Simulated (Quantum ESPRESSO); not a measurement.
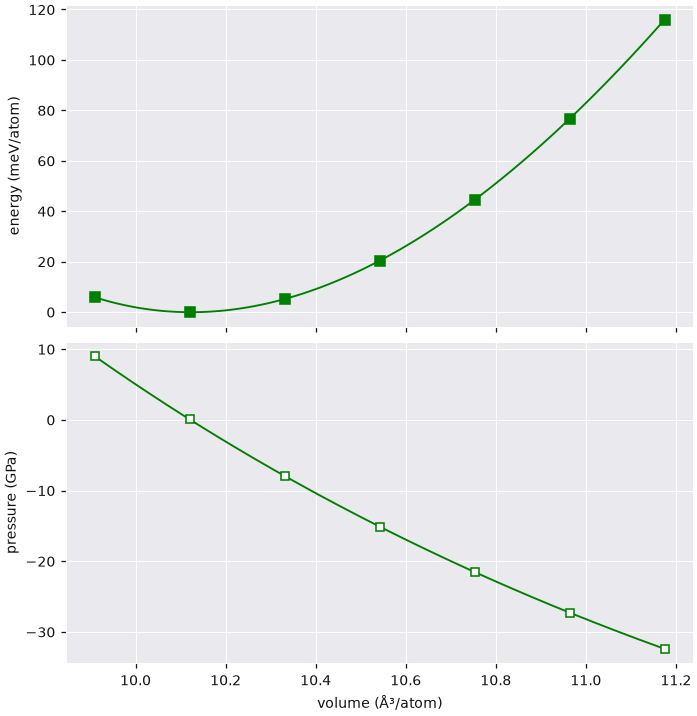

The figure shows the energy and pressure against volume for WC, space group Fm-3m (No. 225).

Cell as given: a = 3.101 Å, b = 3.101 Å, c = 3.101 Å, α = 60.00°, β = 60.00°, γ = 60.00°; 2 atoms.

Method: plane-wave DFT, no spin polarisation; energies at scaled volumes of the given cell, shape and fractions fixed, counted from the fit's minimum, third-order Birch-Murnaghan fit (Quantum ESPRESSO 7.5). Level: LDA.

- k mesh: 10×10×10
- occupations: Fermi–Dirac
- smearing width: 0.05 eV
- potentials: GBRV 1.5 LDA
- wave cutoff: 761.9 eV
- density cutoff: 6095 eV

What equilibrium volume and bulk modulus follow from the curve?

Answer. A third-order Birch–Murnaghan fit gives V0 = 10.12 Å³/atom, B0 = 406 GPa and B′ = 4.3.

What does the pressure do across the range?

Answer. It falls from 8.98 GPa at volume 9.91 Å³/atom to −32.40 GPa at 11.17 Å³/atom, and changes sign near 10.12 Å³/atom.

Run time: the LDA equation of state behind this (2 atoms in its input) took 61 s on 2 MPI ranks of Arm Neoverse V2. Launch command: `OMP_NUM_THREADS=1 mpirun -n 2 pw.x -nk 2 -in pw.in > pw.out`. The host was shared with other jobs, which can slow a run.
